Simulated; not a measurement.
## Magnetic state of GdMg from several starts

Does GdMg prefer parallel or opposed moments?

Main program and level: unnamed code; LDA with U = 3.6 eV on Gd f; plane-wave spin-polarised DFT, collinear, default PAW files, self-consistent single point.

In doubt: warnings of the run leave room for a lower electronic state (steps 3, 4), so energies may not be the lowest and differences between runs may mislead; couplings from runs with rigid moments are approximate, which bears on exchange couplings and what follows from them.

**1. Set-up**

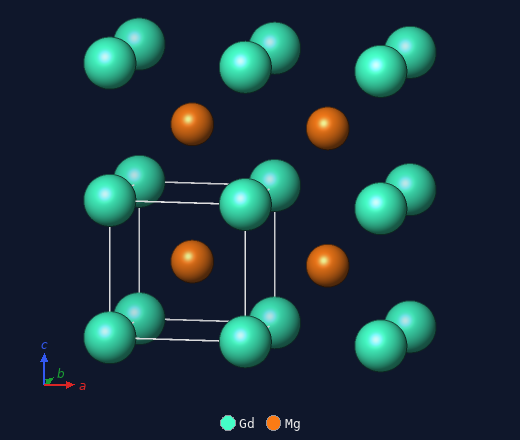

The cell as given, slightly off an axis (gadolinium teal, magnesium orange). 2×1×2 cells are drawn. Some periodic images of atoms are drawn too.

As a file:

```cif
data_structure
_symmetry_space_group_name_H-M 'Pm-3m'
_symmetry_Int_Tables_number 221
_cell_length_a 3.8240
_cell_length_b 3.8240
_cell_length_c 3.8240
_cell_angle_alpha 90.000
_cell_angle_beta 90.000
_cell_angle_gamma 90.000
_cell_volume 55.92
loop_
_atom_site_label
_atom_site_type_symbol
_atom_site_symmetry_multiplicity
_atom_site_Wyckoff_symbol
_atom_site_fract_x
_atom_site_fract_y
_atom_site_fract_z
_atom_site_occupancy
Gd1 Gd 1 a 0.00000 0.00000 0.00000 1
Mg1 Mg 1 b 0.50000 0.50000 0.50000 1
```

**2. Start 1: ferro +**

A self-consistent run from these starting moments shows which magnetic state they lead to.

All moments start parallel, the simplest order.

input.yaml

```yaml
crystal:
  lattice:
    - [3.824, 0.0, 0.0]
    - [0.0, 3.824, 0.0]
    - [0.0, 0.0, 3.824]
  atoms:
    - { symbol: Gd, position: [0.0, 0.0, 0.0], spin: 7.0 }
    - { symbol: Mg, position: [0.5, 0.5, 0.5] }
magnetization:
  spin_polarized: true
kpoints:
  mp_grid: { grid: [10, 10, 10] }
hamiltonian:
  xc: lda
  hubbard: { sites: [{ species: Gd, l: f, u_eff: 3.6 }] }
scf:
  occupations: { method: fermi_dirac, width: 0.15 }
checkpoint:
  write: ground.run
  compress: false
  write_wavefunctions: false
  write_every: 100000
```

The run is started by

```
$ dft run input.yaml --threads 2 --pin off --max-ram 5120MiB --backend cpu --events-out ev --progress --plain --runs-dir out
```

Numbers of over 12 decimals in the logs are rounded to 6 here.

The log of the run:

```text
Gd: projections on atomic orbitals take those of the free atom [Kr 4d10] 4f7 5s2 5p6 5d1 6s2, of charge +0.00 (hamiltonian.pseudopotentials.projection_atoms); the dataset's partial waves leave at most 2.5e-4 of an orbital's norm unspanned inside its sphere
Mg: projections on atomic orbitals take those of the free atom [He] 2s2 2p6 3s2, of charge +0.00 (hamiltonian.pseudopotentials.projection_atoms); the dataset's partial waves leave at most 2.0e-8 of an orbital's norm unspanned inside its sphere
Engine: dft, aarch64-unknown-linux-gnu
Pseudopotentials: kind: paw
Pseudopotential: Gd, paw, valence charge 18, recommended cutoff 420 eV (normal), Gd.paw
Pseudopotential: Mg, paw, valence charge 10, recommended cutoff 420 eV (normal), Mg.paw
Functional definition: SPW92
  exchange = slater_x
  correlation = pw_c
Crystal: 2 atoms, lattice volume = 55.918 Å³
Basis set: ecut = 420 eV, 1045 PW (Γ)
Bands: 22, of which v1, the nominal top of the filled ones, is band 14 counted from 1 (13 counted from 0)
Symmetry: 48 space group operations
Space group: Pm-3m (ITA 221), of the structure as read, at distance tolerance 3.8e-5 Å
Magnetic group: BNS 221.92 (UNI 1594), of the structure as read, at distance tolerance 3.8e-5 Å
k-points: 56 of 1000
Non-local potential: Gd, projectors of the file, l = 0: 3, l = 1: 2, l = 2: 2, l = 3: 3
Non-local potential: Mg, projectors of the file, l = 0: 3, l = 1: 2, l = 2: 1
PAW form: soft (Blöchl's): semilocal exchange-correlation on the pseudo side does not see the compensation charge
PAW frozen core: Gd, regenerated for the run's functional, and the local potential with it (the file was generated under x = pbe(κ = 0.804, μ = 0.219515), c = pbe(β = 0.066725))
PAW frozen core: Mg, regenerated for the run's functional, and the local potential with it (the file was generated under x = pbe(κ = 0.804, μ = 0.219515), c = pbe(β = 0.066725))
PAW one-centre angular grid: Gd, 590 points (default); XC on 64 Gauss nodes
PAW one-centre angular grid: Mg, 110 points (default); XC on 64 Gauss nodes
Initial density: superposition of atomic densities (chi_scale 0.1, normalization cell)
Starting moments: Σ|m| = 7 μB on 1 of 2 sites
Initial wavefunctions: pseudopotential atomic-orbital guess
Functional: x = slater, c = lda
iter 1 solved again at ethr=9.09e-4 eV; its pass at ethr=3.10e-3 eV (dr2=2.55e-1 eV) is discarded
SCF iter   1: F=—  HF=-11027.982702 eV  |F-HF|=—  |Δ(HF+E_count)|=         —  Δρ=2.72e-2 (↑1.07e-2 ↓2.72e-2)  dr2=2.54e-1  dr2_m=1.61e-1  M=7.281 μB ∫|m|=7.281 μB  β_m=0.30  ethr=9.09e-4  ⟨swp⟩=1.0  Hψ=13370  notcnv=0
Mixer restart at iter 1: flushing history
preconditioner: auto → Kerker (q_TF=auto, 2.431 Å⁻¹)  [metal: Δε(μ)=0.008 eV  Ē_g=6.930 eV  σ=0.150 eV  W_gap=0.01  n_scr=18 (ndim 8)  ℏωp=17.2 eV  f_vac=0.000  D(μ)=2.90/eV (n_scr^D=26)]
spin=Collinear: Kerker preconditioning applied to the charge; magnetization (m = ρ↑ − ρ↓) channel mixes plain (no charge-response kernel on spin).
SCF iter   2: F=—  HF=-11028.108711 eV  |F-HF|=—  |Δ(HF+E_count)|=   1.26e-1  Δρ=2.37e-2 (↑8.48e-3 ↓2.37e-2)  dr2=2.09e-1  dr2_m=1.15e-1  M=7.334 μB ∫|m|=7.334 μB  β_m=0.38  ethr=9.06e-4  ⟨swp⟩=1.5  Hψ=2632  notcnv=0  defer=1
SCF iter   3: F=—  HF=-11028.455233 eV  |F-HF|=—  |Δ(HF+E_count)|=   3.47e-1  Δρ=1.06e-2 (↑3.94e-3 ↓1.06e-2)  dr2=4.81e-2  dr2_m=2.30e-2  M=7.524 μB ∫|m|=7.525 μB  β_m=0.64  ethr=7.48e-4  ⟨swp⟩=2.4  Hψ=5343  notcnv=0
SCF iter   4: F=—  HF=-11028.478186 eV  |F-HF|=—  |Δ(HF+E_count)|=   2.30e-2  Δρ=6.00e-3 (↑1.58e-3 ↓6.00e-3)  dr2=8.98e-3  dr2_m=7.04e-3  M=7.631 μB ∫|m|=7.632 μB  β_m=0.70  ethr=1.72e-4  ⟨swp⟩=2.0  Hψ=5266  notcnv=0
SCF iter   5: F=—  HF=-11028.516721 eV  |F-HF|=—  |Δ(HF+E_count)|=   3.85e-2  Δρ=8.34e-4 (↑5.41e-4 ↓8.34e-4)  dr2=1.30e-3  dr2_m=3.73e-5  M=7.609 μB ∫|m|=7.609 μB  β_m=0.76  ethr=3.21e-5  ⟨swp⟩=2.0  Hψ=4946  notcnv=0
SCF iter   6: F=—  HF=-11028.516079 eV  |F-HF|=—  |Δ(HF+E_count)|=   6.42e-4  Δρ=7.97e-4 (↑4.51e-4 ↓7.97e-4)  dr2=4.25e-4  dr2_m=1.43e-4  M=7.611 μB ∫|m|=7.611 μB  β_m=0.88  ethr=4.63e-6  ⟨swp⟩=2.0  Hψ=4239  notcnv=0
SCF iter   7: F=—  HF=-11028.516552 eV  |F-HF|=—  |Δ(HF+E_count)|=   4.73e-4  Δρ=9.50e-5 (↑9.50e-5 ↓9.50e-5)  dr2=2.25e-5  dr2_m=3.22e-7  M=7.619 μB ∫|m|=7.619 μB  β_m=0.90  ethr=1.52e-6  ⟨swp⟩=2.0  Hψ=4066  notcnv=0
SCF iter   8: F=—  HF=-11028.516523 eV  |F-HF|=—  |Δ(HF+E_count)|=   2.87e-5  Δρ=1.68e-4 (↑2.42e-5 ↓1.68e-4)  dr2=1.72e-5  dr2_m=3.82e-6  M=7.620 μB ∫|m|=7.620 μB  β_m=0.90  ethr=8.03e-8  ⟨swp⟩=2.0  Hψ=4059  notcnv=0
SCF iter   9: F=—  HF=-11028.516540 eV  |F-HF|=—  |Δ(HF+E_count)|=   1.66e-5  Δρ=7.56e-5 (↑1.15e-5 ↓7.56e-5)  dr2=3.41e-6  dr2_m=8.34e-7  M=7.620 μB ∫|m|=7.620 μB  β_m=0.95  ethr=6.15e-8  ⟨swp⟩=2.2  Hψ=3768  notcnv=0
SCF iter  10: F=—  HF=-11028.516544 eV  |F-HF|=—  |Δ(HF+E_count)|=   4.43e-6  Δρ=2.95e-5 (↑3.67e-6 ↓2.95e-5)  dr2=4.62e-7  dr2_m=1.21e-7  M=7.620 μB ∫|m|=7.620 μB  β_m=0.97  ethr=1.22e-8  ⟨swp⟩=2.5  Hψ=3852  notcnv=0
SCF iter  11: F=—  HF=-11028.516545 eV  |F-HF|=—  |Δ(HF+E_count)|=   8.05e-7  Δρ=1.05e-6 (↑8.01e-7 ↓1.05e-6)  dr2=1.76e-9  dr2_m=4.37e-11  M=7.620 μB ∫|m|=7.620 μB  β_m=0.99  ethr=1.65e-9  ⟨swp⟩=2.0  Hψ=4062  notcnv=0
SCF iter  12: F=-11028.516545 eV  HF=-11028.516545 eV  |F-HF|=1.64e-10  |Δ(HF+E_count)|=  9.44e-10  Δρ=4.51e-7 (↑2.57e-7 ↓4.51e-7)  dr2=3.06e-10  dr2_m=8.71e-12  M=7.620 μB ∫|m|=7.620 μB  ethr=6.28e-12  ⟨swp⟩=1.2  Hψ=6567  notcnv=0
SCF 1 converged in 12 iterations: F = -11028.516545 eV  dr2 = 3.06e-10
  greatest PAW one-centre occupation: 1.000 electrons in one spin orbital (limit 2), on the Mg atom at site 1 (counted from 0), in its partial waves of l = 1
SCF converged after 12 iterations
Magnetization: 7.6197 μB (17.8099 up, 10.1901 down)
Absolute magnetization: 7.6203 μB (∫|ρ↑−ρ↓|, with the PAW one-centre terms)
Spin contamination: 0.0231 ħ² per cell (⟨S²⟩ above its minimum at these occupations)
Per-site moments (μB) at R_I (Å): [(7.279061, 1.366068), (0.041102, 1.366068)]
Free energy (F): -11028.516545 eV
Harris-Foulkes:  -11028.516545 eV  (|F-HF|=1.64e-10)
Internal energy: -11028.378391 eV  (E = F + TS)
E sigma→0 (E₀):  -11028.447468 eV
Entropy (-TS):   -0.138154 eV (-69.077 meV/atom)
Fermi energy:    9.234859 eV
--- Per-component energies (eV) ---
  E_band       = -421.596755
  E_kinetic    = 479.160626
  E_local      = -3776.496642  (includes V_loc(G=0)·N_el)
  E_nonlocal   = 389.387327
  E_hartree    = 1461.687979
  E_xc         = -259.462093
  E_vxc        = -289.036043  (∫ρ·V_xc dr)
  E_hubbard    = 0.040781  (on-site DFT+U / exact-exchange correction)
  E_vhub       = -12.550530  (the Hubbard potential's part of the band-sum identity)
  E_paw        = -6515.534000  (= ΣΔE_a)
  E_vpaw       = -135.438427  (= ΣTr[D̂ρ^β])
  E_aug_tail   = 0.000002  (compensation charges beyond the density's cutoff)
  E_ewald      = -2808.591882
  E_core_change = 1.429512  (= ΣΔE_core)
  E_smearing   = -0.138154  (= −TS)
  E_closure    = -0.000000  (closes the sum)
  Σ components = -11028.516545   (vs F -11028.516545, Δ=0.00e0)
Occupation matrices written to <dir>
```

It took 11 s on 2 threads of Arm Neoverse N1, shared host; peak memory 0.45 GiB; 20 s of CPU time.

Site moment by atom:

```
atom  site moment (μB)
 Gd1              7.28
 Mg2              0.04
```

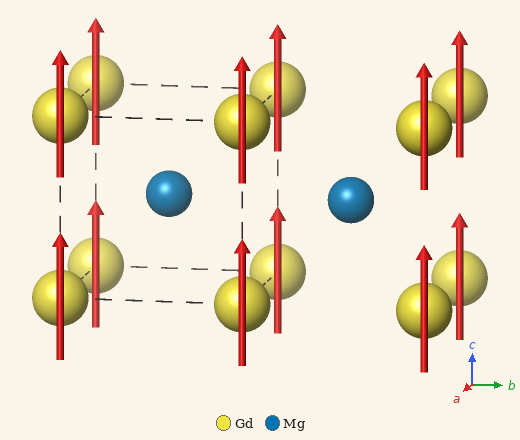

Site moment as arrows, the longest 7.28 μB. Up and down stand for the sign. Arrows give size and sign along the axis of quantisation, drawn up and down the page. 1×2×1 cells are drawn. Some periodic images of atoms are drawn too.

The run ends ferromagnetic, with moments up to 7.28 μB.

**3. Order 2, typed as antiferro q=(0,1/2,1/2) +−**

Wavevectors q are in fractions of the reciprocal vectors of the first cell as typed.

Opposed moments come next; the k mesh has the same density, so that energies compare.

This order needs a doubled cell of 4 atoms.

input.yaml, the sections that differ from step 2:

```yaml
crystal:
  lattice:
    - [3.824, 0.0, 0.0]
    - [0.0, 7.648, 0.0]
    - [0.0, 3.824, 3.824]
  atoms:
    - { symbol: Gd, position: [0.0, 0.0, 0.0], spin: 7.0 }
    - { symbol: Gd, position: [0.0, 0.5, 0.0], spin: -7.0 }
    - { symbol: Mg, position: [0.5, 0.0, 0.5] }
    - { symbol: Mg, position: [0.5, 0.5, 0.5] }
kpoints:
  mp_grid: { grid: [10, 5, 10] }
# magnetization, hamiltonian, scf, checkpoint: as in step 2
```

The log of the run:

```text
[...]
band count auto-derived: 43 (N_el = 56.0; filled up to band 28; 42 by the electrons, moments and atoms)
[...]
Crystal: 4 atoms, lattice volume = 111.837 Å³
Basis set: ecut = 420 eV, 2137 PW (Γ)
Bands: 43, of which v1, the nominal top of the filled ones, is band 28 counted from 1 (27 counted from 0)
Symmetry: 16 space group operations
[...]
k-points: 72 of 500
[...]
Starting moments: Σ|m| = 14 μB on 2 of 4 sites
Starting magnetic order: antiferromagnet; a translation exchanges its spin sublattices: spin-degenerate at every k-point
[...]
SCF iter  12: F=-22057.030369 eV  HF=-22057.030369 eV  |F-HF|=3.49e-10  |Δ(HF+E_count)|=   3.82e-9  Δρ=3.25e-7 (↑3.25e-7 ↓3.25e-7)  dr2=6.13e-10  dr2_m=9.84e-12  M=0.000 μB ∫|m|=15.161 μB  ethr=5.07e-12  ⟨swp⟩=1.5  Hψ=9025  notcnv=0
SCF 1 converged in 12 iterations: F = -22057.030369 eV  dr2 = 6.13e-10
[...]
WARN: an SCF from ferromagnetic starting moments (-7.00, -7.00, 0.00, 0.00 Bohr magnetons, atom by atom) was not made, by what the run has read of turns of its moments that order reads lower: the deck asks for what bars it, or types moments that do (magnetization.spin_polarized, in the input reference, names some of the keys), or the run goes by scf.lower_state_search: light, the default, which as a rule tries one only behind a close that has lost an order of both signs, or on which an open d or half-filled 4f shell of a PAW file has lost a moment that was set nearer to Hund's than to what is left; [rest of the remark cut]
SCF converged after 12 iterations
Magnetization: 0.0000 μB (28.0000 up, 28.0000 down)
Absolute magnetization: 15.1620 μB (∫|ρ↑−ρ↓|, with the PAW one-centre terms)
[...]
Per-site moments (μB) at R_I (Å): [(7.272851, 1.366068), (-7.272851, 1.366068), (8.388577516916673e-16, 1.366068), (-4.920908463286205e-16, 1.366068)]
Free energy (F): -22057.030369 eV
[...]
Internal energy: -22056.728434 eV  (E = F + TS)
E sigma→0 (E₀):  -22056.879401 eV
Entropy (-TS):   -0.301935 eV (-75.484 meV/atom)
Fermi energy:    9.225695 eV
[...]
Occupation matrices written to <dir>
```

It took 34 s on 2 threads; peak memory 0.81 GiB.

Site moment by atom:

```
atom  site moment (μB)
 Gd1              7.27
 Gd2             -7.27
 Mg3              0.00
 Mg4              0.00
```

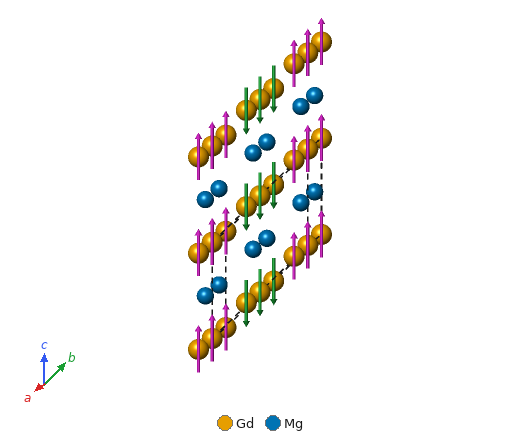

Site moment as arrows, the longest 7.27 μB. Up and down stand for the sign. Arrows give size and sign along the axis of quantisation, drawn up and down the page. The two directions have two colours. 2×1×2 cells are drawn. Some periodic images of atoms are drawn too.

The run ends antiferromagnetic, with moments up to 7.27 μB, 0.680 meV an atom above the first run in free energy.

**4. Order 3, typed as antiferro q=(1/2,1/2,1/2) +−**

The density is converged from the given moments; the state reached depends on that start.

The cell is doubled to 4 atoms to hold this order.

This run holds the same structure in another cell (a 3.824 → 7.648 Å, b 7.648 → 5.408 Å, α 45.0 → 60.0°, β 90.0 → 45.0°, γ 90.0 → 45.0°).

input.yaml, the sections that differ from step 3:

```yaml
crystal:
  lattice:
    - [7.648, 0.0, 0.0]
    - [3.824, 3.824, 0.0]
    - [3.824, 0.0, 3.824]
  atoms:
    - { symbol: Gd, position: [0.0, 0.0, 0.0], spin: 7.0 }
    - { symbol: Gd, position: [0.5, 0.0, 0.0], spin: -7.0 }
    - { symbol: Mg, position: [0.75, 0.5, 0.5] }
    - { symbol: Mg, position: [0.25, 0.5, 0.5] }
kpoints:
  mp_grid: { grid: [5, 10, 10] }
# magnetization, hamiltonian, scf, checkpoint: as in step 3
```

The log of the run:

```text
[...]
Crystal: 4 atoms, lattice volume = 111.837 Å³
Basis set: ecut = 420 eV, 2133 PW (Γ)
Bands: 43, of which v1, the nominal top of the filled ones, is band 28 counted from 1 (27 counted from 0)
[... 1 set-up line left out ...]
[...]
k-points: 28 of 500
[...]
Starting moments: Σ|m| = 14 μB on 2 of 4 sites
[...]
Per-site moments (μB) at R_I (Å): [(7.195958, 1.366068), (-7.195958, 1.366068), (5.073458034373109e-17, 1.366068), (9.404375859325236e-17, 1.366068)]
Free energy (F): -22056.990394 eV
[...]
Internal energy: -22056.683006 eV  (E = F + TS)
E sigma→0 (E₀):  -22056.836700 eV
Entropy (-TS):   -0.307388 eV (-76.847 meV/atom)
Fermi energy:    9.219344 eV
[...]
Occupation matrices written to <dir>
[key lines of the parts left out:]
SCF converged after 12 iterations
Magnetization: 0.0000 μB (28.0000 up, 28.0000 down)
```

Run time: 14 s. Hardware: 2 threads; peak memory 0.57 GiB.

Site moment by atom:

```
atom  site moment (μB)
 Gd1              7.20
 Gd2             -7.20
 Mg3              0.00
 Mg4              0.00
```

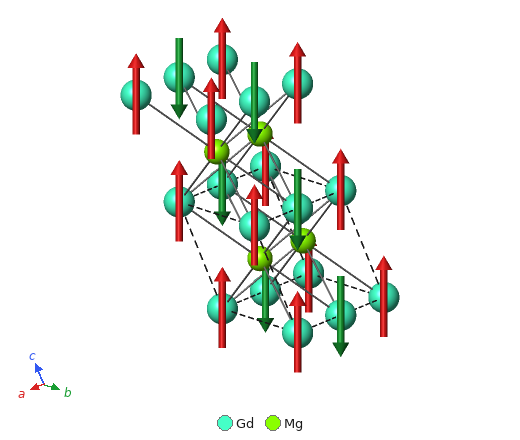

Site moment as arrows, the longest 7.20 μB. Up and down stand for the sign. Arrows give size and sign along the axis of quantisation, drawn up and down the page. The two directions have two colours. Bonds to atoms that aren't drawn are left out. 1×1×2 cells are drawn. Some periodic images of atoms are drawn too.

The run ends antiferromagnetic, with moments up to 7.20 μB, 10.7 meV an atom above the first run in free energy.

**5. Run 4 (antiferro q=(0,0,1/2) +−)**

This order needs a doubled cell of 4 atoms.

This run holds the same structure in another cell (a 7.648 → 3.824 Å, b 5.408 → 3.824 Å, c 5.408 → 7.648 Å, α 60.0 → 90.0°, β 45.0 → 90.0°, γ 45.0 → 90.0°).

input.yaml, the sections that differ from step 4:

```yaml
crystal:
  lattice:
    - [3.824, 0.0, 0.0]
    - [0.0, 3.824, 0.0]
    - [0.0, 0.0, 7.648]
  atoms:
    - { symbol: Gd, position: [0.0, 0.0, 0.0], spin: 7.0 }
    - { symbol: Gd, position: [0.0, 0.0, 0.5], spin: -7.0 }
    - { symbol: Mg, position: [0.5, 0.5, 0.25] }
    - { symbol: Mg, position: [0.5, 0.5, 0.75] }
kpoints:
  mp_grid: { grid: [10, 10, 5] }
# magnetization, hamiltonian, scf, checkpoint: as in step 4
```

The log of the run:

```text
[...]
Crystal: 4 atoms, lattice volume = 111.837 Å³
Basis set: ecut = 420 eV, 2153 PW (Γ)
Bands: 43, of which v1, the nominal top of the filled ones, is band 28 counted from 1 (27 counted from 0)
[... 1 set-up line left out ...]
[...]
k-points: 63 of 500
[...]
Starting moments: Σ|m| = 14 μB on 2 of 4 sites
[...]
Per-site moments (μB) at R_I (Å): [(7.279496, 1.366068), (-7.279496, 1.366068), (-1.540031579146071e-15, 1.366068), (1.6771118341281235e-15, 1.366068)]
Free energy (F): -22057.039419 eV
[...]
Internal energy: -22056.750371 eV  (E = F + TS)
E sigma→0 (E₀):  -22056.894895 eV
Entropy (-TS):   -0.289048 eV (-72.262 meV/atom)
Fermi energy:    9.218267 eV
[...]
Occupation matrices written to <dir>
[key lines of the parts left out:]
SCF converged after 12 iterations
Magnetization: 0.0000 μB (28.0000 up, 28.0000 down)
```

Run time: 28 s. Hardware: 2 threads; peak memory 0.76 GiB.

The run ends antiferromagnetic, with moments up to 7.28 μB, 1.58 meV an atom below the first run in free energy.

**6. Energies of the orders**

Lowest of the starts tried; no proof of the ground state. Ranking, by row:

```
                 typed order        final state  order kept  energy over the lowest (meV an atom)  energy (meV a magnetic atom)  largest moment (μB)  net moment (μB a cell)  atoms
    antiferro q=(0,0,1/2) +-  antiferromagnetic         yes                                     0                             0                7.279                       0      4
                     ferro +      ferromagnetic         yes                                 1.582                         3.164                7.279                    7.62      2
  antiferro q=(0,1/2,1/2) +-  antiferromagnetic         yes                                 2.262                         4.525                7.273                       0      4
antiferro q=(1/2,1/2,1/2) +-  antiferromagnetic         yes                                 12.26                         24.51                7.196                       0      4
```

**7. Do the couplings give these energies?**

Couplings from a run on the lowest state (rigid moments), for some of the shells:

```
 pair  distance (Å)  mean J (meV)  range within the shell (meV)
Gd–Gd          3.82          1.77                           1.4
Gd–Gd          5.41        -0.753                         0.036
Gd–Gd          6.62       -0.0108                             0
Gd–Gd          7.65        0.0280                         0.052
Gd–Gd          8.55        0.0373                         0.034
Gd–Gd          9.37        0.0949                         0.022
```

With E = −Σ J e·e over ordered pairs, summed pair by pair out to 10.82 Å, the orders cost (meV a magnetic atom):

```
                 typed order  self-consistent  from the couplings
    antiferro q=(0,0,1/2) +-              0.0                 0.0
                     ferro +              3.2                 5.2
  antiferro q=(0,1/2,1/2) +-              4.5                 9.3
antiferro q=(1/2,1/2,1/2) +-             24.5                28.1
```

**8. Summary of results**

- lowest state found: antiferromagnetic (typed antiferro q=(0,0,1/2) +−)
- largest site moment in that state: 7.28 μB
- net moment a cell in that state: 0 μB
- next state: ferromagnetic, 3.16 meV a magnetic atom higher

Of the runs that finished, the antiferromagnetic state from the start «antiferro q=(0,0,1/2) +−» lies lowest, with moments up to 7.28 μB, 3.2 meV a magnetic atom below the next, a ferromagnetic state. The moments on Gd change by no more than 2 % between the orders, so they keep their size. The couplings rank the orders as the self-consistent runs do; the largest miss is 4.76 meV, on an order at 4.52 meV. The smearing matters: by the energies extrapolated to zero width, «ferro +» would come first. These are free energies at a smearing of 0.15 eV.

What this leaves open: Only free energies at a smearing of 0.15 eV are compared; with states at the Fermi level the differences shift at zero width. Only the starts of this study were tried; further patterns, canted and longer-period orders are not in the ranking. The cell is a database entry; whether it is the phase that this substance takes at low temperature was not checked, so the results belong to this structure alone. The 4f shell is half filled, so it carries no orbital moment to first order.

[Logs and program files are shortened in this print: banners, set-up blocks, solver, clock and traceback lines can be left out without a mark of their own.]

[Logs are printed without paths, hosts, clocks, repeated set-up lines and the standing remarks that a program may print on its own settings, such as how far it seeks lower states.]

[Hosts, paths, dates, database ids (printed as entryN), source tags and the programs' standing remarks are cut or masked in the printed files.]

[Where a cell is said to come from a database of computed structures, the database is the Materials Project.]
